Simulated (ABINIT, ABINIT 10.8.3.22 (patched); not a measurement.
## BP (F-43m): RPA correlation energy against the basis

Wanted: RPA correlation energy of BP (F-43m), with cost.

Calculated with ABINIT 10.8.3.22 (patched build); PBE and many-body steps on it, plane waves.

## 1. Set-up

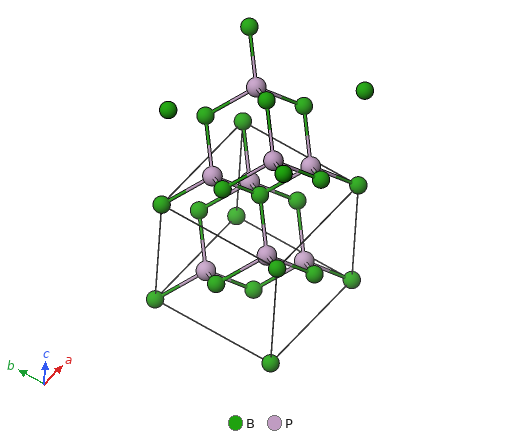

The starting structure, seen from a free direction (boron green, phosphorus pink). 1×1×2 cells are drawn. This picture shows the conventional cell, with its axes. Bonds to atoms that aren't drawn are left out. Some periodic images of atoms are drawn too.

The cell and positions come from the Crystallography Open Database and are kept as given unless a step says otherwise.

## 2. Empty states on the mesh, 4×4×4 mesh, 111 bands

This step: ABINIT 10.8.3.22 (patched build); DFT, PBE, plane waves, norm-conserving pseudopotentials.

The sums over transitions need many empty states on a uniform mesh; this step solves for them.

run.abi

```
acell 3*1.0 Angstrom
rprim 
  0.000000000000 2.269000000000 2.269000000000
  2.269000000000 0.000000000000 2.269000000000
  2.269000000000 2.269000000000 0.000000000000
ntypat 2
znucl 5 15
natom 2
typat 1 2
xred 
  0.000000000000 0.000000000000 0.000000000000
  0.250000000000 0.250000000000 0.250000000000
pp_dirpath "pseudos"
pseudos "B.upf, P.upf"
ecut 34
ngkpt 4 4 4
nshiftk 1
shiftk 0 0 0
kptopt 1
chksymbreak 0
iscf -2
irdden 1
istwfk *1
nband 111
nbdbuf 10
tolwfr 1e-09
nstep 60
prtvol 0
indata_prefix "in"
outdata_prefix "out"
tmpdata_prefix "tmp"
```

Run with:

```
> abinit run.abi > log
```

Numbers of over 12 decimals in the logs are rounded to 6 here.

The log of the run:

```text
.Version 10.8.3.22 of ABINIT. v10.8.2 released Aug 2026.

 Symmetries : space group F-4 3 m (#216); Bravais cF (face-center cubic)
[... echo of the input left out ...]
== DATASET  1 ==================================================================
-   mpi_nproc: 1, omp_nthreads: -1 (-1 if OMP is not activated)

--- !DatasetInfo
iteration_state: {dtset: 1, }
dimensions: {natom: 2, nkpt: 8, mband: 111, nsppol: 1, nspinor: 1, nspden: 1, mpw: 1524, }
cutoff_energies: {ecut:  34.0, pawecutdg:  -1.0, }
electrons: {nelect:   8.00000000E+00, charge:   0.00000000E+00, occopt:   1.00000000E+00, tsmear:   1.00000000E-02, }

 Real(R)+Recip(G) space primitive vectors, cartesian coordinates (Bohr,Bohr^-1):
 R(1)=  0.0000000  4.2877886  4.2877886  G(1)= -0.1166102  0.1166102  0.1166102
 R(2)=  4.2877886  0.0000000  4.2877886  G(2)=  0.1166102 -0.1166102  0.1166102
 R(3)=  4.2877886  4.2877886  0.0000000  G(3)=  0.1166102  0.1166102 -0.1166102
 Unit cell volume ucvol=  1.5766311E+02 bohr^3
 Angles (23,13,12)=  6.00000000E+01  6.00000000E+01  6.00000000E+01 degrees

 getcut: wavevector=  0.0000  0.0000  0.0000  ngfft=  32  32  32
         ecut(hartree)=     34.000   => boxcut(ratio)=   2.01047

--- Pseudopotential description ------------------------------------------------
- B Generated using ONCVPSP code by D. R. Hamann
-  5.00000   3.00000  171031                  znucl, zion, pspdat
12 -101130 1 -1 1534                          pspcod,pspxc,lmax,lloc,mmax
     nproj     2     2     0
  pspatm : epsatm=    3.38844616
         --- l  ekb(1:nproj) -->
             0    8.382104    1.234201
             1   -3.719492   -0.867526
 pspatm: atomic psp has been read  and splines computed

- P Generated using ONCVPSP code by D. R. Hamann
- 15.00000   5.00000  171031                  znucl, zion, pspdat
12 -101130 2 -1 1298                          pspcod,pspxc,lmax,lloc,mmax
     nproj     2     2     2
  pspatm : epsatm=    8.05910421
         --- l  ekb(1:nproj) -->
             0    6.598722    1.052341
[...]
pspatm: atomic psp has been read  and splines computed

--------------------------------------------------------------------------------

================================================================================
 prteigrs : about to open file out_EIG
 Non-SCF case, kpt    1 (  0.00000  0.00000  0.00000), residuals and eigenvalues=
  9.51E-10  4.63E-11  1.74E-10  4.30E-10  1.23E-10  5.07E-10  8.44E-10  6.86E-11
  3.83E-10  3.77E-10  6.61E-10  3.67E-10  3.74E-10  7.55E-10  2.75E-10  3.30E-11
  1.28E-11  6.19E-10  1.60E-11  1.87E-10  5.18E-10  4.60E-10  7.68E-10  3.34E-11
[...]
2.92E-05  8.34E-08  8.51E-05  3.65E-10  9.93E-10  9.85E-06  8.53E-10
 -3.0111E-01  2.6701E-01  2.6701E-01  2.6701E-01  3.9220E-01  3.9220E-01
  3.9220E-01  5.3740E-01  6.9047E-01  7.0970E-01  7.0970E-01  8.4388E-01
  8.4388E-01  8.4388E-01  1.0582E+00  1.3818E+00  1.3818E+00  1.3818E+00
[...]
5.0794E+00  5.0794E+00  5.0794E+00  5.1076E+00  5.1076E+00  5.1076E+00
  5.1660E+00  5.1660E+00  5.1660E+00  5.1702E+00  5.1984E+00  5.2170E+00
[...]
prteigrs : prtvol=0 or 1, do not print more k-points.

--- !ResultsGS
iteration_state: {dtset: 1, }
comment   : Summary of ground state results
lattice_vectors:
- [  0.0000000,   4.2877886,   4.2877886, ]
- [  4.2877886,   0.0000000,   4.2877886, ]
- [  4.2877886,   4.2877886,   0.0000000, ]
lattice_lengths: [   6.06385,    6.06385,    6.06385, ]
lattice_angles: [ 60.000,  60.000,  60.000, ] # degrees, (23, 13, 12)
lattice_volume:   1.5766311E+02
convergence: {deltae:  0.000E+00, res2:  0.000E+00, residm:  9.973E-10, diffor:  0.000E+00, }
etotal    :  -9.89670974E+00
entropy   :   0.00000000E+00
fermie    :   2.67006735E-01
cartesian_stress_tensor: null
pressure_GPa: null
xred      :
- [  0.0000E+00,   0.0000E+00,   0.0000E+00,  B]
- [  2.5000E-01,   2.5000E-01,   2.5000E-01,  P]
cartesian_forces: null
force_length_stats: {min: null, max: null, mean: null, }

 Integrated electronic density in atomic spheres:
 ------------------------------------------------
 Atom  Sphere_radius  Integrated_density
[...]
================================================================================

 ----iterations are completed or convergence reached----

 Mean square residual over all n,k,spin=   42.427E-11; max=  99.734E-11
 reduced coordinates (array xred) for    2 atoms
       0.000000000000      0.000000000000      0.000000000000
       0.250000000000      0.250000000000      0.250000000000

 cartesian coordinates (angstrom) at end:
    1      0.000000     0.000000     0.000000
    2      1.134500     1.134500     1.134500
 length scales=  1.889726125908  1.889726125908  1.889726125908 bohr
              =  1.000000000000  1.000000000000  1.000000000000 angstroms
 prteigrs : about to open file out_EIG
 Eigenvalues (hartree) for nkpt=   8  k points:
 kpt#   1, nband=111, wtk=  0.01563, kpt=  0.0000  0.0000  0.0000 (reduced coord)
[...]
4.87440    4.87440    4.97866    4.97866    4.97866    5.05756    5.05756    5.05756
   5.07943    5.07943    5.07943    5.10764    5.10764    5.10764    5.16595    5.16595
   5.16598    5.17016    5.19839    5.21695    5.21695    5.21913    5.21931
 prteigrs : prtvol=0 or 1, do not print more k-points.

== END DATASET(S) ==============================================================
================================================================================

 -outvars: echo values of variables after computation  --------
            nband         111
             nkpt           8
          spgroup         216
 [... the other variables as echoed above ...]

 Calculation completed.
```

Elapsed: 29 s, on 1 MPI rank of Arm Neoverse V1, shared host; peak memory 0.08 GiB.

Numbers from this step:

| Item | Value |
| --- | --- |
| gap | 1.347 eV |
| k of the valence top | 0, 0, 0 |
| k of the conduction bottom | 0.5, 0.5, 0 |
| least direct gap | 3.407 eV |
| k points computed | 8 |
| lowest point of the top converged band, above the valence top | 131.7203 eV |

On this mesh the gap is 1.347 eV.

The density comes from a self-consistent run that is not shown.

## 3. RPA energy: 4×4×4 mesh, 20 bands, screening to 54.4 eV

The RPA dielectric matrix is built and inverted for each q.

This step: RPA screening on PBE, plane waves, norm-conserving pseudopotentials.

Changes to run.abi since step 2:

```diff
@@ -20,10 +20,15 @@
 chksymbreak 0
-iscf -2
-irdden 1
 istwfk *1
-nband 111
-nbdbuf 10
-tolwfr 1e-09
-nstep 60
-prtvol 0
+occopt 1
+irdwfk 1
+optdriver 3
+nband 20
+ecuteps 2
+inclvkb 2
+awtr 1
+symchi 1
+gwcalctyp 1
+nfreqre 0
+nfreqim 8
+gwrpacorr 1
 indata_prefix "in"
```

Run with:

```
> abinit run.abi > log
```

The log of the run:

```text
.Version 10.8.3.22 of ABINIT. v10.8.2 released Aug 2026.

 Symmetries : space group F-4 3 m (#216); Bravais cF (face-center cubic)
[... echo of the input left out ...]
== DATASET  1 ==================================================================
-   mpi_nproc: 1, omp_nthreads: -1 (-1 if OMP is not activated)

--- !DatasetInfo
iteration_state: {dtset: 1, }
dimensions: {natom: 2, nkpt: 8, mband: 20, nsppol: 1, nspinor: 1, nspden: 1, mpw: 1524, }
cutoff_energies: {ecut:  34.0, pawecutdg:  -1.0, }
electrons: {nelect:   8.00000000E+00, charge:   0.00000000E+00, occopt:   1.00000000E+00, tsmear:   1.00000000E-02, }

 SCREENING: Calculation of the susceptibility and dielectric matrices

 Based on a program developped by R.W. Godby, V. Olevano, G. Onida, and L. Reining.
 Incorporated in ABINIT by V. Olevano, G.-M. Rignanese, and M. Torrent.
.Using double precision arithmetic ; gwpc =  8

[... cell and pseudopotentials left out ...]
--------------------------------------------------------------------------------

 ==== K-mesh for the wavefunctions ====
 Number of points in the irreducible wedge :     8
[... list of points left out ...]
 Together with 24 symmetry operations and time-reversal symmetry
 yields    64 points in the full Brillouin Zone.

 ==== Q-mesh for the screening function ====
 Number of points in the irreducible wedge :     8
[... list of points left out ...]
 Together with 24 symmetry operations and time-reversal symmetry
 yields    64 points in the full Brillouin Zone.

 setmesh: FFT mesh size selected  =    20x   20x   20
          total number of points  =         8000

 vcoul_init : cutoff-mode = AUXILIARY_FUNCTION
 q-points for optical limit:   1
     1)      0.000010    0.000020    0.000030

- screening: taking advantage of time-reversal symmetry
- Maximum band index for partially occupied states nbvw = 4
- Remaining bands to be divided among processors   nbcw = 16
- Number of bands treated by each node ~16

 Number of electrons calculated from density =    8.0000; Expected =    8.0000
 average of density, n =  0.050741
 r_s =    1.6757
 omega_plasma =   21.7288 [eV]

 calculating chi0 at frequencies [eV] :
  1    0.000000E+00    0.000000E+00
  2    0.000000E+00    1.343289E+03
  3    0.000000E+00    2.404413E+02
[...]
8    0.000000E+00    3.079585E+00
  9    0.000000E+00    5.512287E-01

--------------------------------------------------------------------------------
  q-point number  1        q = ( 0.000000, 0.000000, 0.000000) [r.l.u.]
--------------------------------------------------------------------------------
[... chi0 elements left out ...]
  [... further frequencies ...]

 For q-point:  0.000010 0.000020 0.000030
  dielectric constant =  13.3103
  dielectric constant without local fields =  13.9033

  Average fulfillment of the sum rule on Im[epsilon] for q-point    1 :     49.88  [%]
[... wings left out ...]
  q-point number  2        q = ( 0.250000, 0.000000, 0.000000) [r.l.u.]
--------------------------------------------------------------------------------
[... chi0 elements left out ...]
  [... further frequencies ...]

  Average fulfillment of the sum rule on Im[epsilon] for q-point    2 :     79.17  [%]

 [... 6 further q-points ...]
```

Run time: 2.8 s. Hardware: 1 MPI rank; peak memory 0.08 GiB.

This step gave:

- ε∞ with local fields, on this mesh, along the program's q direction: 13.31
- the same without local fields: 13.90
- plasma frequency: 21.73 eV
- plane waves in the screening matrix: 15
- RPA correlation energy: -7.217 eV

Local fields lower ε∞ by 4 %. On a Γ-centred mesh this coarse the value itself is usually too large, while a short band sum pulls it down.

## 4. RPA energy: 4×4×4 mesh, 38 bands, screening to 89.8 eV

Changes to run.abi since step 3:

```diff
@@ -24,4 +24,4 @@
 optdriver 3
-nband 20
-ecuteps 2
+nband 38
+ecuteps 3.3
 inclvkb 2
```

Run with:

```
> abinit run.abi > log
```

The log of the run:

```text
.Version 10.8.3.22 of ABINIT. v10.8.2 released Aug 2026.

 Symmetries : space group F-4 3 m (#216); Bravais cF (face-center cubic)
[... echo of the input left out ...]
== DATASET  1 ==================================================================
-   mpi_nproc: 1, omp_nthreads: -1 (-1 if OMP is not activated)

--- !DatasetInfo
iteration_state: {dtset: 1, }
dimensions: {natom: 2, nkpt: 8, mband: 38, nsppol: 1, nspinor: 1, nspden: 1, mpw: 1524, }
cutoff_energies: {ecut:  34.0, pawecutdg:  -1.0, }
electrons: {nelect:   8.00000000E+00, charge:   0.00000000E+00, occopt:   1.00000000E+00, tsmear:   1.00000000E-02, }

 SCREENING: Calculation of the susceptibility and dielectric matrices

 Based on a program developped by R.W. Godby, V. Olevano, G. Onida, and L. Reining.
 Incorporated in ABINIT by V. Olevano, G.-M. Rignanese, and M. Torrent.
.Using double precision arithmetic ; gwpc =  8

[... cell and pseudopotentials left out ...]
--------------------------------------------------------------------------------

 ==== K-mesh for the wavefunctions ====
 Number of points in the irreducible wedge :     8
[...]
- Number of bands treated by each node ~34

 Number of electrons calculated from density =    8.0000; Expected =    8.0000
 average of density, n =  0.050741
 r_s =    1.6757
 omega_plasma =   21.7288 [eV]

 calculating chi0 at frequencies [eV] :
  1    0.000000E+00    0.000000E+00
  2    0.000000E+00    1.343289E+03
  3    0.000000E+00    2.404413E+02
[...]
8    0.000000E+00    3.079585E+00
  9    0.000000E+00    5.512287E-01

--------------------------------------------------------------------------------
  q-point number  1        q = ( 0.000000, 0.000000, 0.000000) [r.l.u.]
--------------------------------------------------------------------------------
[... chi0 elements left out ...]
  [... further frequencies ...]

 For q-point:  0.000010 0.000020 0.000030
  dielectric constant =  12.7590
  dielectric constant without local fields =  13.9107

  Average fulfillment of the sum rule on Im[epsilon] for q-point    1 :     72.86  [%]
[... wings left out ...]
  q-point number  2        q = ( 0.250000, 0.000000, 0.000000) [r.l.u.]
--------------------------------------------------------------------------------
[... chi0 elements left out ...]
  [... further frequencies ...]

  Average fulfillment of the sum rule on Im[epsilon] for q-point    2 :     86.22  [%]

 [... 6 further q-points ...]
```

The job ended after 6.8 s (1 MPI rank; peak memory 0.13 GiB).

Numbers from this step:

| Item | Value |
| --- | --- |
| ε∞ with local fields, on this mesh, along the program's q direction | 12.76 |
| the same without local fields | 13.91 |
| plasma frequency | 21.73 eV |
| plane waves in the screening matrix | 59 |
| RPA correlation energy | -10.32 eV |

## 5. RPA energy: 4×4×4 mesh, 67 bands, screening to 136.1 eV

Changes to run.abi since step 4:

```diff
@@ -24,4 +24,4 @@
 optdriver 3
-nband 38
-ecuteps 3.3
+nband 67
+ecuteps 5
 inclvkb 2
```

Run with:

```
> abinit run.abi > log
```

The log of the run:

```text
.Version 10.8.3.22 of ABINIT. v10.8.2 released Aug 2026.

 Symmetries : space group F-4 3 m (#216); Bravais cF (face-center cubic)
[... echo of the input left out ...]
== DATASET  1 ==================================================================
-   mpi_nproc: 1, omp_nthreads: -1 (-1 if OMP is not activated)

--- !DatasetInfo
iteration_state: {dtset: 1, }
dimensions: {natom: 2, nkpt: 8, mband: 67, nsppol: 1, nspinor: 1, nspden: 1, mpw: 1524, }
cutoff_energies: {ecut:  34.0, pawecutdg:  -1.0, }
[...]
[... chi0 elements left out ...]
  [... further frequencies ...]

 For q-point:  0.000010 0.000020 0.000030
  dielectric constant =  12.7713
  dielectric constant without local fields =  13.9120

  Average fulfillment of the sum rule on Im[epsilon] for q-point    1 :     86.55  [%]
[... wings left out ...]
  q-point number  2        q = ( 0.250000, 0.000000, 0.000000) [r.l.u.]
--------------------------------------------------------------------------------
[... chi0 elements left out ...]
  [... further frequencies ...]

  Average fulfillment of the sum rule on Im[epsilon] for q-point    2 :     91.85  [%]

 [... 6 further q-points ...]
```

Wall time 12 s (1 MPI rank); peak memory 0.18 GiB.

Numbers from this step:

```
ε∞ with local fields, on this mesh, along the program's q direction : 12.77
the same without local fields                                       : 13.91
plasma frequency                                                    : 21.73 eV
plane waves in the screening matrix                                 : 65
RPA correlation energy                                              : -11.31 eV
```

## 6. RPA energy: 4×4×4 mesh, 101 bands, screening to 179.6 eV

Changes to run.abi since step 5:

```diff
@@ -24,4 +24,4 @@
 optdriver 3
-nband 67
-ecuteps 5
+nband 101
+ecuteps 6.6
 inclvkb 2
```

Run with:

```
> abinit run.abi > log
```

The log of the run:

```text
.Version 10.8.3.22 of ABINIT. v10.8.2 released Aug 2026.

 Symmetries : space group F-4 3 m (#216); Bravais cF (face-center cubic)
[... echo of the input left out ...]
== DATASET  1 ==================================================================
-   mpi_nproc: 1, omp_nthreads: -1 (-1 if OMP is not activated)

--- !DatasetInfo
iteration_state: {dtset: 1, }
dimensions: {natom: 2, nkpt: 8, mband: 101, nsppol: 1, nspinor: 1, nspden: 1, mpw: 1524, }
cutoff_energies: {ecut:  34.0, pawecutdg:  -1.0, }
[...]
[... chi0 elements left out ...]
  [... further frequencies ...]

 For q-point:  0.000010 0.000020 0.000030
  dielectric constant =  12.7547
  dielectric constant without local fields =  13.9124

  Average fulfillment of the sum rule on Im[epsilon] for q-point    1 :     91.26  [%]
[... wings left out ...]
  q-point number  2        q = ( 0.250000, 0.000000, 0.000000) [r.l.u.]
--------------------------------------------------------------------------------
[... chi0 elements left out ...]
  [... further frequencies ...]

  Average fulfillment of the sum rule on Im[epsilon] for q-point    2 :     93.98  [%]

 [... 6 further q-points ...]
```

Run time: 29 s. Hardware: 1 MPI rank; peak memory 0.25 GiB.

This step gave:

```yaml
eps_infinity_with_local_fields_on_this_mesh_along_the_program_s_q_direction: 12.75
the_same_without_local_fields: 13.91
plasma_frequency: 21.73 eV
plane_waves_in_the_screening_matrix: 137
rpa_correlation_energy: -12.09 eV
```

## 7. RPA energy: 4×4×4 mesh, 38 bands, screening to 136.1 eV, 4 frequencies

Changes to run.abi since step 6:

```diff
@@ -24,4 +24,4 @@
 optdriver 3
-nband 101
-ecuteps 6.6
+nband 38
+ecuteps 5
 inclvkb 2
@@ -31,3 +31,3 @@
 nfreqre 0
-nfreqim 8
+nfreqim 4
 gwrpacorr 1
```

Run with:

```
> abinit run.abi > log
```

The log of the run:

```text
.Version 10.8.3.22 of ABINIT. v10.8.2 released Aug 2026.

 Symmetries : space group F-4 3 m (#216); Bravais cF (face-center cubic)
[... echo of the input left out ...]
== DATASET  1 ==================================================================
-   mpi_nproc: 1, omp_nthreads: -1 (-1 if OMP is not activated)

--- !DatasetInfo
iteration_state: {dtset: 1, }
dimensions: {natom: 2, nkpt: 8, mband: 38, nsppol: 1, nspinor: 1, nspden: 1, mpw: 1524, }
cutoff_energies: {ecut:  34.0, pawecutdg:  -1.0, }
[...]
[... chi0 elements left out ...]
  [... further frequencies ...]

 For q-point:  0.000010 0.000020 0.000030
  dielectric constant =  12.7554
  dielectric constant without local fields =  13.9107

  Average fulfillment of the sum rule on Im[epsilon] for q-point    1 :     72.63  [%]
[... wings left out ...]
  q-point number  2        q = ( 0.250000, 0.000000, 0.000000) [r.l.u.]
--------------------------------------------------------------------------------
[... chi0 elements left out ...]
  [... further frequencies ...]

  Average fulfillment of the sum rule on Im[epsilon] for q-point    2 :     86.13  [%]

 [... 6 further q-points ...]
```

Run time: 6.5 s. Hardware: 1 MPI rank; peak memory 0.13 GiB.

This step gave:

```yaml
eps_infinity_with_local_fields_on_this_mesh_along_the_program_s_q_direction: 12.76
the_same_without_local_fields: 13.91
plasma_frequency: 21.73 eV
plane_waves_in_the_screening_matrix: 65
rpa_correlation_energy: -10.36 eV
```

## 8. The rungs together

Times are wall times on 1 MPI rank of Arm Neoverse V1, shared host, good to a factor of about two.

| bands | cutoff (eV) | plane waves | frequencies | E_c (eV/atom) | time |
| --- | --- | --- | --- | --- | --- |
| 20 | 54.4 | 15 | 8 | -3.609 | 2.8 s |
| 38 | 89.8 | 59 | 8 | -5.160 | 6.8 s |
| 67 | 136.1 | 65 | 8 | -5.656 | 12 s |
| 101 | 179.6 | 137 | 8 | -6.045 | 29 s |
| 38 | 136.1 | 65 | 4 | -5.180 | 6.5 s |

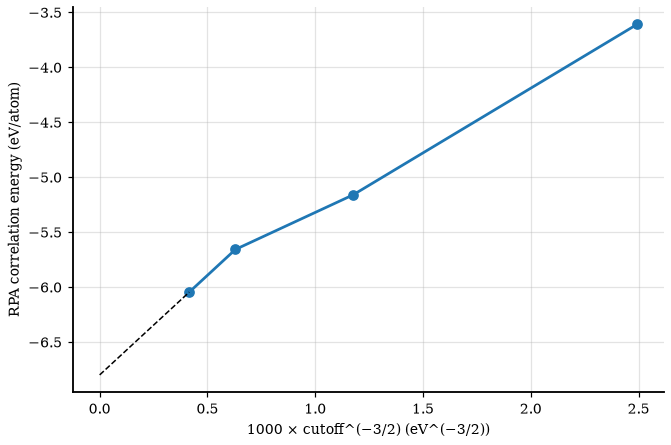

Correlation energy against the cutoff to the power −3/2; dashed, the line to the limit.

## 9. What came out

| Property | Result |
| --- | --- |
| 4×4×4 mesh, 20 bands, screening to 54.4 eV | -3.609 eV/atom |
| 4×4×4 mesh, 38 bands, screening to 89.8 eV | -5.160 eV/atom |
| 4×4×4 mesh, 67 bands, screening to 136.1 eV | -5.656 eV/atom |
| 4×4×4 mesh, 101 bands, screening to 179.6 eV | -6.045 eV/atom |
| limit by the two highest rungs | -6.80 eV/atom |

In words: Rows off the diagonal of bands and cutoff are checks and stay out of the ladder. The energy is still falling: −0.389 eV/atom over the last rung. A line in cutoff^(−3/2) puts the limit near -6.80 eV/atom, 12 % beyond the top rung; the pair below gives -6.23, so the estimate is rough. The value holds the valence electrons of these pseudopotentials alone, on one mesh; differences between structures converge far faster than the total.

[Paths, hosts, dates, memory and timing lines, banners, echoed tables and standing remarks are left out of the program output.]

[Logs are printed without paths, hosts, clocks, repeated set-up lines and the standing remarks that a program may print on its own settings, such as how far it seeks lower states.]

[Runs of the session that timed out or met a known fault of the program may be left out.]

[Hosts, paths, dates, database ids (printed as entryN), source tags and the programs' standing remarks are cut or masked in the printed files.]

[G0W0 gaps are taken among the corrected bands and points alone; a level outside them can change the order at an edge.]

[Where the unnamed code stands beside ABINIT at settings called matched, ABINIT's density can come from a denser mesh and the files from another edition; pairs whose starting gaps differed by over 0.03 eV were left out, so agreement reads better than it is.]
